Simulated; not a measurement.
## Al2O3 (R-3c): V_Al-V_O, q = −1

Wanted: the geometry of V_Al-V_O at charge −1 in Al2O3 (R-3c), and the states that it brings. We take a cell of 80 host atoms with 1 Al and 1 O taken out.

Calculated with an electronic-structure code; plane-wave PAW DFT, PBEsol; relaxation and single points of a defect supercell at fixed charge in a uniform background.

## 1. The structure

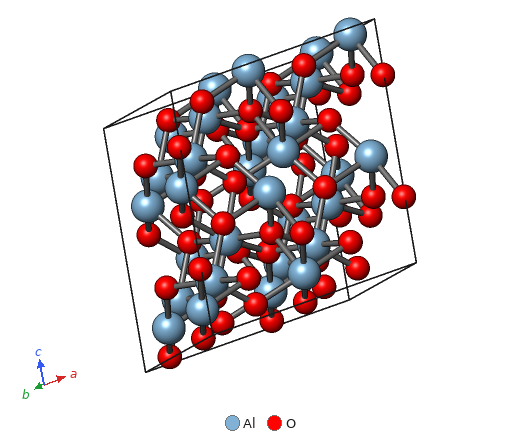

The starting structure, seen slightly off an axis (aluminium light blue, oxygen red). Some periodic images of atoms are drawn too.

The cell holds 78 atoms: 31 Al and 47 O. Its edges and angles: a = 10.278 Å, b = 10.278 Å, c = 10.278 Å, α = 55.3°, β = 55.3°, γ = 55.3°. It derives from Al2O3 (space group R-3c). Nearest the centre at fractional (0.526, 0.352, 0.449): O17 at 2.13 Å, O46 at 2.19 Å, Al51 at 2.24 Å, O19 at 2.24 Å, O25 at 2.24 Å, Al40 at 2.47 Å, Al52 at 2.69 Å, O15 at 2.75 Å. The cell carries charge −1.

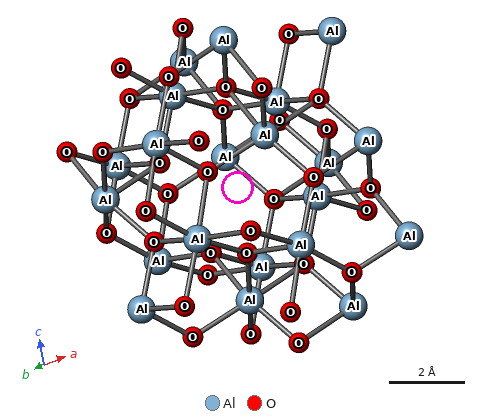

The atoms within 5 Å of the centre. A ring marks the centre wherever it is empty.

The host's dielectric constants go in as inputs: (3.29, 3.29, 3.26) for the electrons alone, (9.66, 9.66, 11.75) with the ions, from a response run on this crystal (DFPT, PBEsol) at that run's own cell.

The cell's shortest repeat is 9.5 Å.

The total moment is held at 2 μB.

## 2. Geometry, PBEsol

Each atom starts 0.05 Å or so off its site in a random direction. Forces are taken at one point at (¼, ¼, ¼). The cell holds 1 electron more than the neutral one, with a uniform background that keeps it neutral on the whole. The moment is locked at 2 μB to get this spin state; other moments, where tried, are runs of their own.

qm1_M2.relax/input.yaml reads:

```yaml
crystal:
  lattice:
    - [4.77330533, 2.75586912, 8.67524507]
    - [-4.77330533, 2.75586912, 8.67524507]
    - [0.0, -5.51173823, 8.67524507]
  atoms:
    - { symbol: Al, position: [0.3239766, 0.3239766, 0.3239766] }
    - { symbol: Al, position: [0.0739766, 0.0739766, 0.0739766] }
    - { symbol: Al, position: [0.1760234, 0.1760234, 0.1760234] }
    - { symbol: O, position: [0.22208415, 0.02791585, 0.375] }
    - { symbol: O, position: [0.47208415, 0.125, 0.27791585] }
    - { symbol: O, position: [0.02791585, 0.375, 0.22208415] }
    - { symbol: O, position: [0.375, 0.22208415, 0.02791585] }
    - { symbol: O, position: [0.125, 0.27791585, 0.47208415] }
    - { symbol: O, position: [0.27791585, 0.47208415, 0.125] }
    - { symbol: Al, position: [0.3239766, 0.3239766, 0.8239766] }
    - { symbol: Al, position: [0.4260234, 0.4260234, 0.9260234] }
    - { symbol: Al, position: [0.0739766, 0.0739766, 0.5739766] }
    - { symbol: Al, position: [0.1760234, 0.1760234, 0.6760234] }
    - { symbol: O, position: [0.22208415, 0.02791585, 0.875] }
    - { symbol: O, position: [0.47208415, 0.125, 0.77791585] }
    - { symbol: O, position: [0.02791585, 0.375, 0.72208415] }
    - { symbol: O, position: [0.375, 0.22208415, 0.52791585] }
    - { symbol: O, position: [0.125, 0.27791585, 0.97208415] }
    - { symbol: O, position: [0.27791585, 0.47208415, 0.625] }
    - { symbol: Al, position: [0.3239766, 0.8239766, 0.3239766] }
    - { symbol: Al, position: [0.4260234, 0.9260234, 0.4260234] }
    - { symbol: Al, position: [0.0739766, 0.5739766, 0.0739766] }
    - { symbol: Al, position: [0.1760234, 0.6760234, 0.1760234] }
    - { symbol: O, position: [0.22208415, 0.52791585, 0.375] }
    - { symbol: O, position: [0.47208415, 0.625, 0.27791585] }
    - { symbol: O, position: [0.02791585, 0.875, 0.22208415] }
    - { symbol: O, position: [0.375, 0.72208415, 0.02791585] }
    - { symbol: O, position: [0.125, 0.77791585, 0.47208415] }
    - { symbol: O, position: [0.27791585, 0.97208415, 0.125] }
    - { symbol: Al, position: [0.3239766, 0.8239766, 0.8239766] }
    - { symbol: Al, position: [0.4260234, 0.9260234, 0.9260234] }
    - { symbol: Al, position: [0.0739766, 0.5739766, 0.5739766] }
    - { symbol: Al, position: [0.1760234, 0.6760234, 0.6760234] }
    - { symbol: O, position: [0.22208415, 0.52791585, 0.875] }
    - { symbol: O, position: [0.47208415, 0.625, 0.77791585] }
    - { symbol: O, position: [0.02791585, 0.875, 0.72208415] }
    - { symbol: O, position: [0.375, 0.72208415, 0.52791585] }
    - { symbol: O, position: [0.125, 0.77791585, 0.97208415] }
    - { symbol: O, position: [0.27791585, 0.97208415, 0.625] }
    - { symbol: Al, position: [0.8239766, 0.3239766, 0.3239766] }
    - { symbol: Al, position: [0.9260234, 0.4260234, 0.4260234] }
    - { symbol: Al, position: [0.5739766, 0.0739766, 0.0739766] }
    - { symbol: Al, position: [0.6760234, 0.1760234, 0.1760234] }
    - { symbol: O, position: [0.72208415, 0.02791585, 0.375] }
    - { symbol: O, position: [0.97208415, 0.125, 0.27791585] }
    - { symbol: O, position: [0.52791585, 0.375, 0.22208415] }
    - { symbol: O, position: [0.875, 0.22208415, 0.02791585] }
    - { symbol: O, position: [0.77791585, 0.47208415, 0.125] }
    - { symbol: Al, position: [0.8239766, 0.3239766, 0.8239766] }
    - { symbol: Al, position: [0.9260234, 0.4260234, 0.9260234] }
    - { symbol: Al, position: [0.5739766, 0.0739766, 0.5739766] }
    - { symbol: Al, position: [0.6760234, 0.1760234, 0.6760234] }
    - { symbol: O, position: [0.72208415, 0.02791585, 0.875] }
    - { symbol: O, position: [0.97208415, 0.125, 0.77791585] }
    - { symbol: O, position: [0.52791585, 0.375, 0.72208415] }
    - { symbol: O, position: [0.875, 0.22208415, 0.52791585] }
    - { symbol: O, position: [0.625, 0.27791585, 0.97208415] }
    - { symbol: O, position: [0.77791585, 0.47208415, 0.625] }
    - { symbol: Al, position: [0.8239766, 0.8239766, 0.3239766] }
    - { symbol: Al, position: [0.9260234, 0.9260234, 0.4260234] }
    - { symbol: Al, position: [0.5739766, 0.5739766, 0.0739766] }
    - { symbol: Al, position: [0.6760234, 0.6760234, 0.1760234] }
    - { symbol: O, position: [0.72208415, 0.52791585, 0.375] }
    - { symbol: O, position: [0.97208415, 0.625, 0.27791585] }
    - { symbol: O, position: [0.52791585, 0.875, 0.22208415] }
    - { symbol: O, position: [0.875, 0.72208415, 0.02791585] }
    - { symbol: O, position: [0.625, 0.77791585, 0.47208415] }
    - { symbol: O, position: [0.77791585, 0.97208415, 0.125] }
    - { symbol: Al, position: [0.8239766, 0.8239766, 0.8239766] }
    - { symbol: Al, position: [0.9260234, 0.9260234, 0.9260234] }
    - { symbol: Al, position: [0.5739766, 0.5739766, 0.5739766] }
    - { symbol: Al, position: [0.6760234, 0.6760234, 0.6760234] }
    - { symbol: O, position: [0.72208415, 0.52791585, 0.875] }
    - { symbol: O, position: [0.97208415, 0.625, 0.77791585] }
    - { symbol: O, position: [0.52791585, 0.875, 0.72208415] }
    - { symbol: O, position: [0.875, 0.72208415, 0.52791585] }
    - { symbol: O, position: [0.625, 0.77791585, 0.97208415] }
    - { symbol: O, position: [0.77791585, 0.97208415, 0.625] }
  host:
    repeats: [2, 2, 2]
    atoms:
      - { symbol: Al, position: [0.6479532, 0.6479532, 0.6479532] }
      - { symbol: Al, position: [0.8520468, 0.8520468, 0.8520468] }
      # ... 8 more atoms of the perfect host
total_charge: -1
basis:
  ecutwfc: 420
  xc_grid: 2
hamiltonian:
  xc: pbesol
  pseudopotentials: { kind: paw, paw: { folder: soft_1 }, xc_functional: pbe }
kpoints:
  mp_grid: { grid: [1, 1, 1], shift: [0.25, 0.25, 0.25] }
magnetization:
  spin_polarized: true
  initial_magnetization: 2
  spin_locking: { lock_magnetization: hard }
scf:
  occupations: { method: fixed }
  max_iter: 80
output:
  forces: true
  charged_corrections:
    epsilon: [3.29, 3.29, 3.26]
    static_epsilon: [9.66, 9.66, 11.75]
    defect_position: [0.525512, 0.35197, 0.449054]
relax:
  f_tol: 0.02
  max_steps: 80
  random_displacement: { amplitude: 0.05, seed: 6138 }
checkpoint:
  write: "../qm1_M2.relax.run"
  compress: false
  write_wavefunctions: true
  write_every: 100000
```

The run is started by

```console
> dft run input.yaml --threads 4 --pin off --max-ram 7536MiB --backend cpu --events-out ev --progress --plain --runs-dir out
```

Numbers of over 12 decimals in the logs are rounded to 6 here.

The program printed:

```text
[... repeated set-up lines and file paths are left out, and long positions are rounded to six places ...]
Engine: dft, aarch64-unknown-linux-gnu
Pseudopotentials: kind: paw
Pseudopotential: Al, paw, valence charge 3, recommended cutoff 420 eV (normal), soft_1/Al.paw
Pseudopotential: O, paw, valence charge 6, recommended cutoff 420 eV (normal), soft_1/O.paw
Functional definition: PBEsol
  exchange = pbesol_x
  correlation = pbesol_c
Crystal: 78 atoms, lattice volume = 684.717 Å³
Basis set: ecut = 420 eV, 13355 PW (Γ), exchange–correlation on 144×144×144 points (8 copies of the dense FFT grid, shifted against one another)
Bands: 267, of which v1, the nominal top of the filled ones, is band 188 counted from 1 (187 counted from 0)
Symmetry: 1 space group operations
k-points: 1
Non-local potential: Al, projectors of the file, l = 0: 2, l = 1: 2, l = 2: 1
Non-local potential: O, projectors of the file, l = 0: 2, l = 1: 2, l = 2: 1
PAW form: soft (Blöchl's): semilocal exchange-correlation on the pseudo side does not see the compensation charge
PAW frozen core: Al, regenerated for the run's functional, and the local potential with it (the file was generated under x = pbe(κ = 0.804, μ = 0.219515), c = pbe(β = 0.066725))
PAW frozen core: O, regenerated for the run's functional, and the local potential with it (the file was generated under x = pbe(κ = 0.804, μ = 0.219515), c = pbe(β = 0.066725))
PAW one-centre angular grid: Al, 110 points (default); XC on 64 Gauss nodes
PAW one-centre angular grid: O, 110 points (default); XC on 64 Gauss nodes
Initial density: superposition of atomic densities (chi_scale 0.1, normalization cell, long waves kept (reshape's long-wave potential 0.18 eV rms))
Starting moments: Σ|m| = 2 μB on 78 of 78 sites
Initial wavefunctions: pseudopotential atomic-orbital guess
Functional: x = pbesol(κ = 0.804, μ = 0.123457), c = pbesol(β = 0.046)
SCF iter   1: F=—  HF=-42743.429843 eV  |F-HF|=—  |Δ(HF+E_count)|=         —  Δρ=5.76e-2 (↑5.53e-2 ↓5.76e-2)  dr2=8.22e1  dr2_m=6.34e-1  M=2.000 μB ∫|m|=2.017 μB  β_m=0.30  ethr=3.10e-3  ⟨swp⟩=5.0  Hψ=1616  notcnv=0  defer=150
preconditioner: auto → Resta (q_TF=auto, 2.469 Å⁻¹)  ε∞=3.3  [insulator: Δε(μ)=0.120 eV  Ē_g=17.963 eV  n_scr=174 (ndim 8)  ℏωp=27.5 eV  f_vac=0.000  ε∞_Penn≈3.3]
spin=Collinear: Resta preconditioning applied to the charge; magnetization (m = ρ↑ − ρ↓) channel mixes plain (no charge-response kernel on spin).
SCF iter   2: F=—  HF=-42726.938821 eV  |F-HF|=—  |Δ(HF+E_count)|=    1.65e1  Δρ=3.07e-2 (↑2.76e-2 ↓3.07e-2)  dr2=2.19e1  dr2_m=3.43e-1  M=2.000 μB ∫|m|=2.045 μB  β_m=0.42  ethr=3.10e-3  ⟨swp⟩=2.5  Hψ=899  notcnv=0  defer=153
SCF iter   3: F=—  HF=-42723.046335 eV  |F-HF|=—  |Δ(HF+E_count)|=    3.89e0  Δρ=3.07e-2 (↑1.50e-2 ↓3.07e-2)  dr2=1.12e1  dr2_m=7.98e-1  M=2.000 μB ∫|m|=2.081 μB  β_m=0.38  ethr=3.10e-3  ⟨swp⟩=3.0  Hψ=804  notcnv=0  defer=152
SCF iter   4: F=—  HF=-42721.578572 eV  |F-HF|=—  |Δ(HF+E_count)|=    1.47e0  Δρ=1.60e-2 (↑9.97e-3 ↓1.60e-2)  dr2=2.75e0  dr2_m=2.30e-1  M=2.000 μB ∫|m|=2.076 μB  β_m=0.48  ethr=2.98e-3  ⟨swp⟩=2.0  Hψ=705  notcnv=0  defer=153
SCF iter   5: F=—  HF=-42721.745264 eV  |F-HF|=—  |Δ(HF+E_count)|=   1.67e-1  Δρ=2.00e-2 (↑6.25e-3 ↓2.00e-2)  dr2=4.59e0  dr2_m=4.19e-1  M=2.000 μB ∫|m|=2.107 μB  β_m=0.38  ethr=7.30e-4  ⟨swp⟩=2.5  Hψ=764  notcnv=0  defer=154
SCF iter   6: F=—  HF=-42721.406224 eV  |F-HF|=—  |Δ(HF+E_count)|=   3.39e-1  Δρ=1.86e-2 (↑1.54e-3 ↓1.86e-2)  dr2=3.05e0  dr2_m=5.16e-1  M=2.000 μB ∫|m|=2.110 μB  β_m=0.33  ethr=7.30e-4  ⟨swp⟩=2.0  Hψ=629  notcnv=0  defer=154
SCF iter   7: F=—  HF=-42721.316703 eV  |F-HF|=—  |Δ(HF+E_count)|=   8.95e-2  Δρ=8.98e-3 (↑1.22e-3 ↓8.98e-3)  dr2=7.76e-1  dr2_m=1.12e-1  M=2.000 μB ∫|m|=2.097 μB  β_m=0.39  ethr=7.30e-4  ⟨swp⟩=2.0  Hψ=469  notcnv=0  defer=149
SCF iter   8: F=—  HF=-42721.283603 eV  |F-HF|=—  |Δ(HF+E_count)|=   3.31e-2  Δρ=2.67e-3 (↑9.29e-4 ↓2.67e-3)  dr2=6.85e-2  dr2_m=9.29e-3  M=2.000 μB ∫|m|=2.079 μB  β_m=0.51  ethr=2.06e-4  ⟨swp⟩=2.0  Hψ=388  notcnv=0  defer=149
SCF iter   9: F=—  HF=-42721.285172 eV  |F-HF|=—  |Δ(HF+E_count)|=   1.57e-3  Δρ=2.75e-3 (↑3.54e-4 ↓2.75e-3)  dr2=5.56e-2  dr2_m=1.20e-2  M=2.000 μB ∫|m|=2.085 μB  β_m=0.71  ethr=1.82e-5  ⟨swp⟩=2.5  Hψ=680  notcnv=0  defer=154
SCF iter  10: F=—  HF=-42721.291061 eV  |F-HF|=—  |Δ(HF+E_count)|=   5.89e-3  Δρ=3.97e-3 (↑5.62e-4 ↓3.97e-3)  dr2=1.35e-1  dr2_m=2.22e-2  M=2.000 μB ∫|m|=2.088 μB  β_m=0.48  ethr=1.48e-5  ⟨swp⟩=2.0  Hψ=627  notcnv=0  defer=154  recentre
SCF iter  11: F=—  HF=-42721.285897 eV  |F-HF|=—  |Δ(HF+E_count)|=   5.16e-3  Δρ=2.24e-3 (↑2.49e-4 ↓2.24e-3)  dr2=3.84e-2  dr2_m=7.93e-3  M=2.000 μB ∫|m|=2.086 μB  β_m=0.39  ethr=1.48e-5  ⟨swp⟩=2.0  Hψ=763  notcnv=0  defer=154
SCF iter  12: F=—  HF=-42721.285386 eV  |F-HF|=—  |Δ(HF+E_count)|=   5.11e-4  Δρ=7.42e-4 (↑8.43e-5 ↓7.42e-4)  dr2=4.36e-3  dr2_m=8.83e-4  M=2.000 μB ∫|m|=2.086 μB  β_m=0.57  ethr=1.02e-5  ⟨swp⟩=2.0  Hψ=396  notcnv=0  defer=152
SCF iter  13: F=—  HF=-42721.285889 eV  |F-HF|=—  |Δ(HF+E_count)|=   5.03e-4  Δρ=3.47e-4 (↑3.07e-5 ↓3.47e-4)  dr2=1.01e-3  dr2_m=1.84e-4  M=2.000 μB ∫|m|=2.087 μB  β_m=0.78  ethr=1.16e-6  ⟨swp⟩=2.0  Hψ=389  notcnv=0  defer=149
[...]
relax step   2: F+E_penalty+E_count = -42723.53132152 eV  Δ(F+E_penalty+E_count) = -2.245e0 eV  max|allowed force component| = 2.914e0 eV/Å  Δτ_max = 0.1163 Å  (13 SCF iters, dr2 threshold 1.00e-4 eV, accepted)
relax step   3: F+E_penalty+E_count = -42724.85420689 eV  Δ(F+E_penalty+E_count) = -1.323e0 eV  max|allowed force component| = 4.072e-1 eV/Å  Δτ_max = 0.1565 Å  (17 SCF iters, dr2 threshold 1.00e-4 eV, accepted)
relax step   4: F+E_penalty+E_count = -42724.91431149 eV  Δ(F+E_penalty+E_count) = -6.010e-2 eV  max|allowed force component| = 1.641e-1 eV/Å  Δτ_max = 0.0312 Å  (11 SCF iters, dr2 threshold 1.04e-5 eV, accepted)
relax step   5: F+E_penalty+E_count = -42724.92389610 eV  Δ(F+E_penalty+E_count) = -9.585e-3 eV  max|allowed force component| = 7.064e-2 eV/Å  Δτ_max = 0.0172 Å  (12 SCF iters, dr2 threshold 1.68e-6 eV, accepted)
relax step   6: F+E_penalty+E_count = -42724.92630300 eV  Δ(F+E_penalty+E_count) = -2.407e-3 eV  max|allowed force component| = 2.516e-2 eV/Å  Δτ_max = 0.0080 Å  (10 SCF iters, dr2 threshold 8.10e-7 eV, accepted)
[...]
relax step   7: F+E_penalty+E_count = -42724.92658353 eV  Δ(F+E_penalty+E_count) = -2.805e-4 eV  max|allowed force component| = 1.938e-2 eV/Å  Δτ_max = 0.0045 Å  (10 SCF iters, accepted)
NSCF: frozen V_eff on 1 k-points
the band table was solved once a step of the walk had ended and its energy, with any forces and stress, was formed, with the checks that follow a solve (2803 applications of the Hamiltonian). They found nothing against the state; [...]
SCF converged after 10 iterations
Stability checked in part: among states of this total moment the steps that led to this state did not find it unstable. No probe was made; neither looks for a lower state of another moment (fixed_total_moment; see scf.lower_state_search)
Magnetization: 2.0000 μB (189.0000 up, 187.0000 down)
Absolute magnetization: 2.0947 μB (∫|ρ↑−ρ↓|, with the PAW one-centre terms)
Spin contamination: 0.0031 ħ² per cell (⟨S²⟩ above its minimum at these occupations)
Per-site moments (μB) at R_I (Å): [(-0.000288312, 0.764138), (0.000242493, 0.763919), (0.000319251, 0.766329), [... 75 left out ...]
Free energy (F): -42724.926584 eV
Harris-Foulkes:  -42724.926584 eV  (|F-HF|=1.16e-9)
Internal energy: -42724.926584 eV  (E = F + TS)
E sigma→0 (E₀):  -42724.926584 eV
Fermi energy:    8.919570 (↑ 10.134032, ↓ 7.580386) eV
--- Per-component energies (eV) ---
  E_band       = 310.250878
  E_kinetic    = 8899.626169
  E_local      = -16135.906944  (includes V_loc(G=0)·N_el)
  E_nonlocal   = 2770.281822
  E_hartree    = 6125.991122
  E_xc         = -4574.076854
  E_vxc        = -5296.668444  (∫ρ·V_xc dr)
  E_paw        = -21565.619763  (= ΣΔE_a)
  E_vpaw       = -2179.101399  (= ΣTr[D̂ρ^β])
  E_aug_tail   = 0.037213  (compensation charges beyond the density's cutoff)
  E_ewald      = -18247.511192
  E_core_change = 2.251843  (= ΣΔE_core)
  E_smearing   = -0.000000  (= −TS)
  E_closure    = 0.000000  (closes the sum)
  E_deformation_potential = -18.050597  (in the stress; not in F)
  Σ components = -42724.926584   (vs F -42724.926584, Δ=0.00e0)
--- Forces (eV/Å), atoms counted from 1 ---
  atom   1  Al    -0.00336866     0.00278974     0.00298882
  atom   2  Al     0.00031553     0.00031934     0.00106666
  [... 12 atoms left out ...]
  atom  15  O     -0.00394240    -0.00086957     0.00050127
  [... 1 atom left out ...]
  atom  17  O      0.00635383    -0.00216848     0.00408441
  [... 1 atom left out ...]
  atom  19  O      0.00387253     0.00692151    -0.00285474
  [... 4 atoms left out ...]
  atom  24  O      0.00602909    -0.00474704     0.01001788
  atom  25  O     -0.00678710     0.01175577     0.00669817
  [... 14 atoms left out ...]
  atom  40  Al    -0.00430885    -0.00043526    -0.00560461
  [... 5 atoms left out ...]
  atom  46  O     -0.00488038     0.00015895    -0.00298990
  [... 1 atom left out ...]
  atom  48  O      0.00268264     0.00347900     0.00071656
  [... 2 atoms left out ...]
  atom  51  Al     0.00198758     0.00145768    -0.00011317
  atom  52  Al     0.00280163    -0.00021381    -0.00212325
  [... 26 atoms left out ...]
  max |Σ_I F_I| component: 6.34e-6 eV/Å
--- Charged-cell corrections in eV (Makov–Payne, q = -1.000 e, ε = [9.660, 9.660, 11.750]) ---
  F (periodic)     = -42724.926584  (uncorrected; the corrections below are reported, never added to it)
  E_corr1          = +0.228800  (monopole, q²α_M/2ε̄L, of the cell on which ε is isotropic)
  F Makov-Payne    = -42724.697784  (F + E_corr1; no measured alignment; for a localised charge, not one spread in a band: unchecked)
  no potential alignment in this run, which stands beside a crystal: run the host's input off dft write-host-input, and read the two finished runs by dft place-levels (neither reads a slab, a wire or a sheet, whose cell leaves a vacuum)
--- Band table (eV) ---
  k-point 0 ↑: bands = ["-11.9619", "-11.4423", "-11.0813", "-11.0173", [... 259 left out ...] "20.0342", "20.1280", "20.1993", "20.2277"]
  k-point 0 ↓: bands = ["-11.9406", "-11.4198", "-11.0663", "-11.0017", [... 259 left out ...] "20.0806", "20.1535", "20.2176", "20.2599"]
--- Relaxed structure (7 steps of the walk, 7 accepted, 0 SCFs on fresh bases) ---
  F+E_penalty+E_count = -42724.92658353 eV   max|allowed force component| = 1.938e-2 eV/Å
  atoms:
    - { symbol: Al, position: [0.331699, 0.331472, 0.331681] }
    - { symbol: Al, position: [0.073923, 0.074512, 0.073435] }
    [... 12 atoms left out ...]
    - { symbol: O, position: [0.474881, 0.127930, 0.771235] }
    [... 1 atom left out ...]
    - { symbol: O, position: [0.372856, 0.209049, 0.533300] }
    [... 1 atom left out ...]
    - { symbol: O, position: [0.262099, 0.478060, 0.639339] }
    [... 4 atoms left out ...]
    - { symbol: O, position: [0.208022, 0.533139, 0.370102] }
    - { symbol: O, position: [0.475358, 0.641370, 0.262354] }
    [... 14 atoms left out ...]
    - { symbol: Al, position: [0.827111, 0.324686, 0.322655] }
    [... 5 atoms left out ...]
    - { symbol: O, position: [0.533670, 0.369620, 0.211263] }
    [... 1 atom left out ...]
    - { symbol: O, position: [0.778611, 0.470360, 0.126267] }
    [... 2 atoms left out ...]
    - { symbol: Al, position: [0.564309, 0.075690, 0.574803] }
    - { symbol: Al, position: [0.679425, 0.172219, 0.680094] }
    [... 26 atoms left out ...]
```

Elapsed: 2.3 min, on 4 threads of Arm Neoverse V2, shared host; peak memory 2.2 GiB; 8.8 min of CPU time.

[end of part 1 of 2]

[Logs are printed without paths, hosts, clocks, repeated set-up lines and the standing remarks that a program may print on its own settings, such as how far it seeks lower states.]

[Hosts, paths, dates, database ids (printed as entryN), source tags and the programs' standing remarks are cut or masked in the printed files.]

[A defect's name tells the site on which it was built; relaxed atoms can leave that site.]

[For some hosts the program warned that the k-mesh of the response run may be too coarse for force constants and the static dielectric constant; such warnings are not shown here.]
